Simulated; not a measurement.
# V_K (+1) in a 40-atom cell of KTaO3 (Pm-3m)

Aim: the structure, spin and electronic states of V_K in KTaO3 (Pm-3m) with charge +1. The model is a cell of 40 host atoms with 1 K taken out.

Calculated with an electronic-structure code; plane-wave PAW DFT, LDA; relaxation and single points of a defect supercell at fixed charge in a uniform background.

## 1. The structure

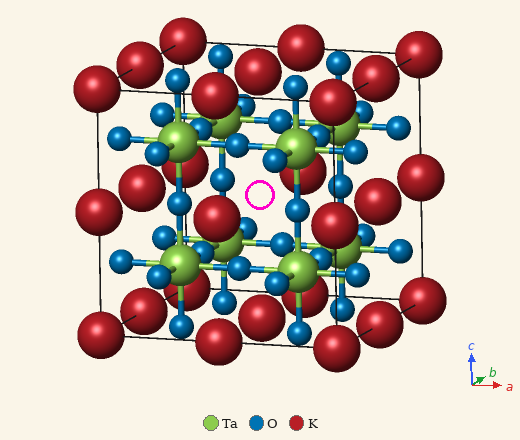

The cell as given, slightly off an axis (tantalum green, oxygen blue, potassium red). A ring marks the centre wherever it is empty. Some periodic images of atoms are drawn too.

The cell holds 39 atoms: 8 Ta, 24 O and 7 K. Cell: a = 7.904 Å, b = 7.904 Å, c = 7.904 Å, α = 90.0°, β = 90.0°, γ = 90.0°. It derives from KTaO3 (space group Pm-3m). Nearest the centre at fractional (0.250, 0.250, 0.250): O2 at 2.79 Å, O3 at 2.79 Å, O4 at 2.79 Å, O22 at 2.79 Å, O23 at 2.79 Å, O7 at 2.79 Å, O33 at 2.79 Å, O9 at 2.79 Å. The cell carries charge +1.

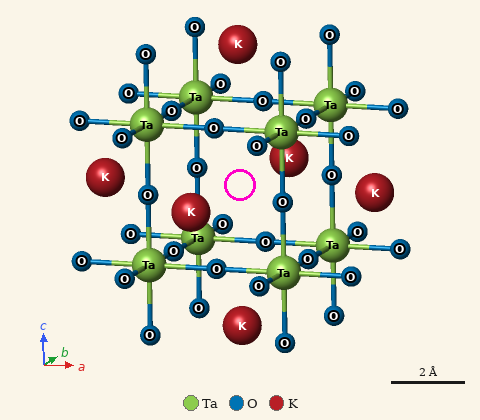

The atoms within 5 Å of the centre. A ring marks the centre wherever it is empty.

As a file:

```xyz
39
Lattice="7.9040 0.0000 0.0000 0.0000 7.9040 0.0000 0.0000 0.0000 7.9040" Properties=species:S:1:pos:R:3 pbc="T T T"
Ta    0.0000    0.0000    0.0000
O     0.0000    1.9760    0.0000
O     0.0000    0.0000    1.9760
O     1.9760    0.0000    0.0000
K     1.9760    1.9760    5.9280
Ta    0.0000    0.0000    3.9520
O     0.0000    1.9760    3.9520
O     0.0000    0.0000    5.9280
O     1.9760    0.0000    3.9520
K     1.9760    5.9280    1.9760
Ta    0.0000    3.9520    0.0000
O     0.0000    5.9280    0.0000
O     0.0000    3.9520    1.9760
O     1.9760    3.9520    0.0000
K     1.9760    5.9280    5.9280
Ta    0.0000    3.9520    3.9520
O     0.0000    5.9280    3.9520
O     0.0000    3.9520    5.9280
O     1.9760    3.9520    3.9520
K     5.9280    1.9760    1.9760
Ta    3.9520    0.0000    0.0000
O     3.9520    1.9760    0.0000
O     3.9520    0.0000    1.9760
O     5.9280    0.0000    0.0000
K     5.9280    1.9760    5.9280
Ta    3.9520    0.0000    3.9520
O     3.9520    1.9760    3.9520
O     3.9520    0.0000    5.9280
O     5.9280    0.0000    3.9520
K     5.9280    5.9280    1.9760
Ta    3.9520    3.9520    0.0000
O     3.9520    5.9280    0.0000
O     3.9520    3.9520    1.9760
O     5.9280    3.9520    0.0000
K     5.9280    5.9280    5.9280
Ta    3.9520    3.9520    3.9520
O     3.9520    5.9280    3.9520
O     3.9520    3.9520    5.9280
O     5.9280    3.9520    3.9520
```

Known beforehand: the electronic dielectric constant, 5.45, and the static one, 231.95, computed on the host (DFPT, LDA).

The cell's shortest repeat is 7.9 Å.

The total moment is held at 2 μB.

## 2. Geometry, LDA

The atoms start from small random displacements, which break the site symmetry. Forces are taken at one point at (¼, ¼, ¼). The cell holds 1 electron fewer than the neutral one, with a uniform background that keeps it neutral on the whole. The moment is locked at 2 μB to get this spin state; other moments, where tried, are runs of their own.

Input file qp1_M2.relax/input.yaml:

```yaml
crystal:
  lattice:
    - [3.95197806, 0.0, 0.0]
    - [0.0, 3.95197806, 0.0]
    - [0.0, 0.0, 3.95197806]
  atoms:
    - { symbol: K, position: [0.5, 0.5, 0.5] }
    - { symbol: Ta, position: [0.0, 0.0, 0.0] }
    - { symbol: O, position: [0.0, 0.5, 0.0] }
    - { symbol: O, position: [0.0, 0.0, 0.5] }
    - { symbol: O, position: [0.5, 0.0, 0.0] }
  supercell: [2, 2, 2]
  defects: [{ vacancy: 0 }]
total_charge: 1
basis:
  ecutwfc: 420
  xc_grid: 2
hamiltonian:
  xc: lda
kpoints:
  mp_grid: { grid: [1, 1, 1], shift: [0.25, 0.25, 0.25] }
magnetization:
  spin_polarized: true
  initial_magnetization: 2
  spin_locking: { lock_magnetization: hard }
scf:
  occupations: { method: fixed }
  max_iter: 60
output:
  forces: true
  charged_corrections: { epsilon: 5.45, static_epsilon: 231.95 }
relax:
  f_tol: 0.03
  max_steps: 80
  random_displacement: { seed: 7164 }
checkpoint:
  write: "../qp1_M2.relax.run"
  compress: false
  write_wavefunctions: true
  write_every: 100000
```

On the command line:

```bash
$ dft run input.yaml --threads 2 --pin off --max-ram 3768MiB --backend cpu --events-out ev --progress --plain --runs-dir out
```

Numbers of over 12 decimals in the logs are rounded to 6 here.

Log:

```text
[... repeated set-up lines and file paths are left out, and long positions are rounded to six places ...]
Engine: dft, aarch64-unknown-linux-gnu
Pseudopotentials: kind: paw
Pseudopotential: Ta, paw, valence charge 13, recommended cutoff 420 eV (normal), Ta.paw
Pseudopotential: O, paw, valence charge 6, recommended cutoff 420 eV (normal), O.paw
Pseudopotential: K, paw, valence charge 9, recommended cutoff 420 eV (normal), K.paw
Functional definition: SPW92
  exchange = slater_x
  correlation = pw_c
Crystal: 39 atoms, lattice volume = 493.780 Å³
Basis set: ecut = 420 eV, 9771 PW (Γ), exchange–correlation on 108×108×108 points (8 copies of the dense FFT grid, shifted against one another)
Bands: 195, of which v1, the nominal top of the filled ones, is band 155 counted from 1 (154 counted from 0)
Symmetry: 1 space group operations
k-points: 1
Non-local potential: Ta, projectors of the file, l = 0: 3, l = 1: 2, l = 2: 2, l = 3: 1
Non-local potential: O, projectors of the file, l = 0: 2, l = 1: 2, l = 2: 1
Non-local potential: K, projectors of the file, l = 0: 3, l = 1: 2, l = 2: 2
PAW form: soft (Blöchl's): semilocal exchange-correlation on the pseudo side does not see the compensation charge
PAW frozen core: Ta, regenerated for the run's functional, and the local potential with it (the file was generated under x = pbe(κ = 0.804, μ = 0.219515), c = pbe(β = 0.066725))
PAW frozen core: O, regenerated for the run's functional, and the local potential with it (the file was generated under x = pbe(κ = 0.804, μ = 0.219515), c = pbe(β = 0.066725))
PAW frozen core: K, regenerated for the run's functional, and the local potential with it (the file was generated under x = pbe(κ = 0.804, μ = 0.219515), c = pbe(β = 0.066725))
PAW one-centre angular grid: Ta, 590 points (default); XC on 64 Gauss nodes
PAW one-centre angular grid: O, 110 points (default); XC on 64 Gauss nodes
PAW one-centre angular grid: K, 110 points (default); XC on 64 Gauss nodes
Initial density: superposition of atomic densities (chi_scale 0.1, normalization cell, long waves kept (reshape's long-wave potential 0.22 eV rms))
Starting moments: Σ|m| = 2 μB on 39 of 39 sites
Initial wavefunctions: pseudopotential atomic-orbital guess
Functional: x = slater, c = lda
SCF iter   1: F=—  HF=-101321.298921 eV  |F-HF|=—  |Δ(HF+E_count)|=         —  Δρ=3.56e-2 (↑2.84e-2 ↓3.56e-2)  dr2=2.33e1  dr2_m=2.90e-1  M=2.000 μB ∫|m|=2.091 μB  β_m=0.30  ethr=3.10e-3  ⟨swp⟩=5.0  Hψ=1268  notcnv=0  defer=68
preconditioner: auto → Resta (q_TF=auto, 2.525 Å⁻¹)  ε∞=4.6  [insulator: Δε(μ)=0.071 eV  Ē_g=13.404 eV  n_scr=146 (ndim 8)  ℏωp=25.5 eV  f_vac=0.017  ε∞_Penn≈4.6]
spin=Collinear: Resta preconditioning applied to the charge; magnetization (m = ρ↑ − ρ↓) channel mixes plain (no charge-response kernel on spin).
SCF iter   2: F=—  HF=-101317.577624 eV  |F-HF|=—  |Δ(HF+E_count)|=    3.72e0  Δρ=2.42e-2 (↑2.00e-2 ↓2.42e-2)  dr2=1.01e1  dr2_m=1.58e-1  M=2.000 μB ∫|m|=2.168 μB  β_m=0.49  ethr=3.10e-3  ⟨swp⟩=2.0  Hψ=573  notcnv=0  defer=73
SCF iter   3: F=—  HF=-101315.899705 eV  |F-HF|=—  |Δ(HF+E_count)|=    1.68e0  Δρ=3.12e-2 (↑1.17e-2 ↓3.12e-2)  dr2=1.22e1  dr2_m=6.32e-1  M=2.000 μB ∫|m|=2.357 μB  β_m=0.43  ethr=3.10e-3  ⟨swp⟩=2.0  Hψ=578  notcnv=0  defer=72
SCF iter   4: F=—  HF=-101314.480902 eV  |F-HF|=—  |Δ(HF+E_count)|=    1.42e0  Δρ=1.54e-2 (↑5.73e-3 ↓1.54e-2)  dr2=2.19e0  dr2_m=1.93e-1  M=2.000 μB ∫|m|=2.370 μB  β_m=0.40  ethr=3.10e-3  ⟨swp⟩=2.0  Hψ=565  notcnv=0  defer=73
SCF iter   5: F=—  HF=-101314.287786 eV  |F-HF|=—  |Δ(HF+E_count)|=   1.93e-1  Δρ=1.29e-2 (↑3.85e-3 ↓1.29e-2)  dr2=1.62e0  dr2_m=1.58e-1  M=2.000 μB ∫|m|=2.402 μB  β_m=0.40  ethr=7.06e-4  ⟨swp⟩=2.0  Hψ=418  notcnv=0  defer=75
SCF iter   6: F=—  HF=-101314.232002 eV  |F-HF|=—  |Δ(HF+E_count)|=   5.58e-2  Δρ=8.95e-3 (↑3.27e-3 ↓8.95e-3)  dr2=6.80e-1  dr2_m=7.27e-2  M=2.000 μB ∫|m|=2.402 μB  β_m=0.37  ethr=5.22e-4  ⟨swp⟩=2.0  Hψ=338  notcnv=0  defer=75
SCF iter   7: F=—  HF=-101314.182040 eV  |F-HF|=—  |Δ(HF+E_count)|=   5.00e-2  Δρ=6.67e-3 (↑2.18e-3 ↓6.67e-3)  dr2=3.82e-1  dr2_m=4.17e-2  M=2.000 μB ∫|m|=2.417 μB  β_m=0.37  ethr=2.19e-4  ⟨swp⟩=1.5  Hψ=372  notcnv=0  defer=74
SCF iter   8: F=—  HF=-101314.154943 eV  |F-HF|=—  |Δ(HF+E_count)|=   2.71e-2  Δρ=4.71e-3 (↑1.26e-3 ↓4.71e-3)  dr2=1.35e-1  dr2_m=2.29e-2  M=2.000 μB ∫|m|=2.420 μB  β_m=0.38  ethr=1.23e-4  ⟨swp⟩=2.0  Hψ=327  notcnv=0  defer=67
SCF iter   9: F=—  HF=-101314.147797 eV  |F-HF|=—  |Δ(HF+E_count)|=   7.15e-3  Δρ=2.38e-3 (↑7.60e-4 ↓2.38e-3)  dr2=3.96e-2  dr2_m=5.53e-3  M=2.000 μB ∫|m|=2.430 μB  β_m=0.38  ethr=4.34e-5  ⟨swp⟩=1.5  Hψ=372  notcnv=0  defer=66
SCF iter  10: F=—  HF=-101314.145753 eV  |F-HF|=—  |Δ(HF+E_count)|=   2.04e-3  Δρ=1.73e-3 (↑4.14e-4 ↓1.73e-3)  dr2=2.22e-2  dr2_m=3.10e-3  M=2.000 μB ∫|m|=2.432 μB  β_m=0.38  ethr=1.28e-5  ⟨swp⟩=2.0  Hψ=340  notcnv=0  defer=76
SCF iter  11: F=—  HF=-101314.146580 eV  |F-HF|=—  |Δ(HF+E_count)|=   8.28e-4  Δρ=1.27e-3 (↑2.95e-4 ↓1.27e-3)  dr2=8.69e-3  dr2_m=1.74e-3  M=2.000 μB ∫|m|=2.435 μB  β_m=0.44  ethr=7.18e-6  ⟨swp⟩=1.5  Hψ=326  notcnv=0  defer=66
SCF iter  12: F=—  HF=-101314.148011 eV  |F-HF|=—  |Δ(HF+E_count)|=   1.43e-3  Δρ=3.26e-3 (↑2.44e-4 ↓3.26e-3)  dr2=5.46e-2  dr2_m=1.14e-2  M=2.000 μB ∫|m|=2.437 μB  β_m=0.29  ethr=2.80e-6  ⟨swp⟩=2.0  Hψ=358  notcnv=0  defer=69  recentre
SCF iter  13: F=—  HF=-101314.146902 eV  |F-HF|=—  |Δ(HF+E_count)|=   1.11e-3  Δρ=2.02e-3 (↑1.84e-4 ↓2.02e-3)  dr2=1.62e-2  dr2_m=4.49e-3  M=2.000 μB ∫|m|=2.437 μB  β_m=0.24  ethr=2.80e-6  ⟨swp⟩=2.0  Hψ=336  notcnv=0  defer=66
SCF iter  14: F=—  HF=-101314.147033 eV  |F-HF|=—  |Δ(HF+E_count)|=   1.31e-4  Δρ=6.15e-4 (↑1.26e-4 ↓6.15e-4)  dr2=2.48e-3  dr2_m=3.98e-4  M=2.000 μB ∫|m|=2.436 μB  β_m=0.20  ethr=2.80e-6  ⟨swp⟩=1.0  Hψ=324  notcnv=0  defer=69
SCF iter  15: F=—  HF=-101314.147150 eV  |F-HF|=—  |Δ(HF+E_count)|=   1.17e-4  Δρ=3.67e-4 (↑9.58e-5 ↓3.67e-4)  dr2=8.91e-4  dr2_m=1.40e-4  M=2.000 μB ∫|m|=2.435 μB  β_m=0.38  ethr=7.99e-7  ⟨swp⟩=1.0  Hψ=324  notcnv=0  defer=72
SCF iter  16: F=—  HF=-101314.147345 eV  |F-HF|=—  |Δ(HF+E_count)|=   1.95e-4  Δρ=2.14e-4 (↑4.93e-5 ↓2.14e-4)  dr2=2.39e-4  dr2_m=4.73e-5  M=2.000 μB ∫|m|=2.435 μB  β_m=0.39  ethr=2.87e-7  ⟨swp⟩=2.0  Hψ=382  notcnv=0  defer=74
SCF iter  17: F=—  HF=-101314.147408 eV  |F-HF|=—  |Δ(HF+E_count)|=   6.31e-5  Δρ=4.90e-4 (↑4.06e-5 ↓4.90e-4)  dr2=1.08e-3  dr2_m=2.63e-4  M=2.000 μB ∫|m|=2.433 μB  β_m=0.27  ethr=7.71e-8  ⟨swp⟩=2.0  Hψ=438  notcnv=0  defer=75  recentre
[...]
relax step   7: F+E_penalty+E_count = -101315.04532388 eV  Δ(F+E_penalty+E_count) = -6.680e-5 eV  max|allowed force component| = 5.929e-3 eV/Å  Δτ_max = 0.0015 Å  (14 SCF iters, accepted)
NSCF: frozen V_eff on 1 k-points
the band table was solved once a step of the walk had ended and its energy, with any forces and stress, was formed, with the checks that follow a solve (1807 applications of the Hamiltonian). They found nothing against the state; [...]
SCF converged after 14 iterations
Stability checked in part: among states of this total moment the steps that led to this state did not find it unstable. No probe was made; neither looks for a lower state of another moment (fixed_total_moment; see scf.lower_state_search)
Magnetization: 2.0000 μB (156.0000 up, 154.0000 down)
Absolute magnetization: 2.4321 μB (∫|ρ↑−ρ↓|, with the PAW one-centre terms)
Spin contamination: 0.0035 ħ² per cell (⟨S²⟩ above its minimum at these occupations)
Per-site moments (μB) at R_I (Å): [(-0.010185, 0.808355), (0.074759, 0.808355), (0.074829, 0.808396), [... 36 left out ...]
Free energy (F): -101315.045324 eV
Harris-Foulkes:  -101315.045324 eV  (|F-HF|=7.13e-10)
Internal energy: -101315.045324 eV  (E = F + TS)
E sigma→0 (E₀):  -101315.045324 eV
Fermi energy:    7.935395 (↑ 7.789967, ↓ 7.935395) eV
--- Per-component energies (eV) ---
  E_band       = -2151.591125
  E_kinetic    = 8863.029046
  E_local      = -18321.588125  (includes V_loc(G=0)·N_el)
  E_nonlocal   = 1465.461152
  E_hartree    = 6442.517735
  E_xc         = -4395.283275
  E_vxc        = -5001.366210  (∫ρ·V_xc dr)
  E_paw        = -73922.241609  (= ΣΔE_a)
  E_vpaw       = -2042.222039  (= ΣTr[D̂ρ^β])
  E_aug_tail   = 0.059540  (compensation charges beyond the density's cutoff)
  E_ewald      = -21453.199624
  E_core_change = 6.199838  (= ΣΔE_core)
  E_smearing   = -0.000000  (= −TS)
  E_closure    = -0.000000  (closes the sum)
  E_deformation_potential = 18.443385  (in the stress; not in F)
  Σ components = -101315.045324   (vs F -101315.045324, Δ=0.00e0)
--- Forces (eV/Å), atoms counted from 1 ---
  atom   1  Ta     0.00154123    -0.00259933     0.00399818
  atom   2  O     -0.00249623    -0.00126664    -0.00197422
  atom   3  O      0.00051995     0.00131741     0.00048029
  atom   4  O     -0.00176858    -0.00077507     0.00065509
  atom   5  K      0.00125125     0.00015238    -0.00007313
  atom   6  Ta    -0.00484768    -0.00226703    -0.00174508
  atom   7  O      0.00199491     0.00147009     0.00049830
  atom   8  O      0.00154544    -0.00089688    -0.00193339
  atom   9  O     -0.00129245    -0.00022082    -0.00120187
  atom  10  K     -0.00067443    -0.00152856    -0.00106520
  atom  11  Ta     0.00568511     0.00369960    -0.00094596
  atom  12  O     -0.00114616     0.00089836     0.00092863
  atom  13  O     -0.00092140    -0.00085705    -0.00178232
  atom  14  O     -0.00592937    -0.00018534     0.00063074
  atom  15  K      0.00152465    -0.00042107     0.00079167
  atom  16  Ta     0.00008827    -0.00167788     0.00269607
  atom  17  O      0.00090290     0.00382293    -0.00172169
  atom  18  O      0.00123998     0.00093469     0.00078357
  atom  19  O      0.00103975    -0.00036852     0.00025654
  atom  20  K      0.00096360    -0.00104572     0.00047367
  atom  21  Ta     0.00036262    -0.00290221    -0.00196852
  atom  22  O     -0.00020762    -0.00073046    -0.00075420
  atom  23  O     -0.00042184    -0.00089399     0.00100167
  atom  24  O     -0.00091499     0.00006593     0.00000148
  atom  25  K      0.00163292    -0.00027859    -0.00098330
  atom  26  Ta    -0.00002867    -0.00085255    -0.00240572
  atom  27  O      0.00166334     0.00283529     0.00068808
  atom  28  O      0.00037263    -0.00052264     0.00389192
  atom  29  O      0.00214582    -0.00100166    -0.00066523
  atom  30  K      0.00009813     0.00008315    -0.00102563
  atom  31  Ta     0.00437197     0.00427987     0.00131001
  atom  32  O     -0.00107619     0.00201082    -0.00040122
  atom  33  O     -0.00047607     0.00113382     0.00218539
  atom  34  O     -0.00315892    -0.00118217     0.00105615
  atom  35  K     -0.00138151    -0.00075578    -0.00025591
  atom  36  Ta    -0.00408274    -0.00032015    -0.00280040
  atom  37  O      0.00168932     0.00115868     0.00096235
  atom  38  O     -0.00097612    -0.00031474     0.00044967
  atom  39  O      0.00117155    -0.00000032    -0.00003226
  max |Σ_I F_I| component: 4.34e-6 eV/Å
--- Charged-cell corrections in eV (Makov–Payne, q = +1.000 e, ε = 231.950) ---
  F (periodic)     = -101315.045324  (uncorrected; the corrections below are reported, never added to it)
  E_corr1          = +0.011143  (monopole, q²α_M/2εL)
  F Makov-Payne    = -101315.034181  (F + E_corr1; no measured alignment; for a localised charge, not one spread in a band: unchecked)
  no potential alignment in this run, which stands beside a crystal: run the host's input off dft write-host-input, and read the two finished runs by dft place-levels (neither reads a slab, a wire or a sheet, whose cell leaves a vacuum)
--- Band table (eV) ---
  k-point 0 ↑: bands = ["-59.1054", "-59.1053", "-59.1008", "-59.1006", [... 187 left out ...] "16.8978", "16.9591", "16.9759", "17.4935"]
  k-point 0 ↓: bands = ["-59.1147", "-59.1146", "-59.1101", "-59.1099", [... 187 left out ...] "16.9140", "16.9969", "17.0144", "17.5258"]
--- Relaxed structure (7 steps of the walk, 6 accepted, 0 SCFs on fresh bases) ---
  F+E_penalty+E_count = -101315.04532388 eV   max|allowed force component| = 5.929e-3 eV/Å
  atoms:
    - { symbol: Ta, position: [0.001395, 0.002845, 0.000597] }
    - { symbol: O, position: [-0.003442, 0.250677, -0.004501] }
    - { symbol: O, position: [-0.003860, -0.002209, 0.248435] }
    - { symbol: O, position: [0.249245, -0.002372, -0.004369] }
    - { symbol: K, position: [0.249498, 0.250794, 0.748657] }
    - { symbol: Ta, position: [0.001090, 0.002304, 0.497127] }
    - { symbol: O, position: [-0.003166, 0.250878, 0.501094] }
    - { symbol: O, position: [-0.001519, 0.001269, 0.748470] }
    - { symbol: O, position: [0.249424, -0.001479, 0.501047] }
    - { symbol: K, position: [0.249365, 0.750944, 0.248787] }
    - { symbol: Ta, position: [0.000667, 0.499339, 0.000225] }
    - { symbol: O, position: [-0.000212, 0.750697, -0.002339] }
    - { symbol: O, position: [-0.002863, 0.503340, 0.248666] }
    - { symbol: O, position: [0.249482, 0.503451, -0.003905] }
    - { symbol: K, position: [0.249396, 0.751010, 0.748531] }
    - { symbol: Ta, position: [0.001007, 0.499605, 0.497045] }
    - { symbol: O, position: [-0.001335, 0.750868, 0.499496] }
    - { symbol: O, position: [-3.184854204143648e-5, 0.500226, 0.748655] }
    - { symbol: O, position: [0.249657, 0.503858, 0.501966] }
    - { symbol: K, position: [0.749409, 0.251019, 0.248553] }
    - { symbol: Ta, position: [0.497912, 0.002458, 6.36756713548157e-5] }
    - { symbol: O, position: [0.501835, 0.250891, -0.003707] }
    - { symbol: O, position: [0.501959, -0.001613, 0.248653] }
    - { symbol: O, position: [0.749266, 1.2201501954330452e-5, -0.001067] }
    - { symbol: K, position: [0.749286, 0.250907, 0.748796] }
    - { symbol: Ta, position: [0.497915, 0.002444, 0.497385] }
    - { symbol: O, position: [0.502656, 0.251092, 0.501629] }
    - { symbol: O, position: [0.500163, 0.000151, 0.748637] }
    - { symbol: O, position: [0.749412, 0.001445, 0.498104] }
    - { symbol: K, position: [0.749547, 0.750790, 0.248689] }
    - { symbol: Ta, position: [0.497977, 0.499269, 0.000180] }
    - { symbol: O, position: [0.498945, 0.750884, -0.000767] }
    - { symbol: O, position: [0.502445, 0.504122, 0.248860] }
    - { symbol: O, position: [0.749488, 0.501647, -0.002068] }
    - { symbol: K, position: [0.749481, 0.750921, 0.748677] }
    - { symbol: Ta, position: [0.497536, 0.498952, 0.496711] }
    - { symbol: O, position: [0.500284, 0.751064, 0.498325] }
    - { symbol: O, position: [0.499217, 0.501798, 0.748844] }
    - { symbol: O, position: [0.749621, 0.500587, 0.499547] }
```

It took 5.6 min on 2 threads of Arm Neoverse N1, shared host; peak memory 1.3 GiB.

[end of part 1 of 2]

[Logs are printed without paths, hosts, clocks, repeated set-up lines and the standing remarks that a program may print on its own settings, such as how far it seeks lower states.]

[Hosts, paths, dates, database ids (printed as entryN), source tags and the programs' standing remarks are cut or masked in the printed files.]

[A defect's name tells the site on which it was built; relaxed atoms can leave that site.]

[For some hosts the program warned that the k-mesh of the response run may be too coarse for force constants and the static dielectric constant; such warnings are not shown here.]
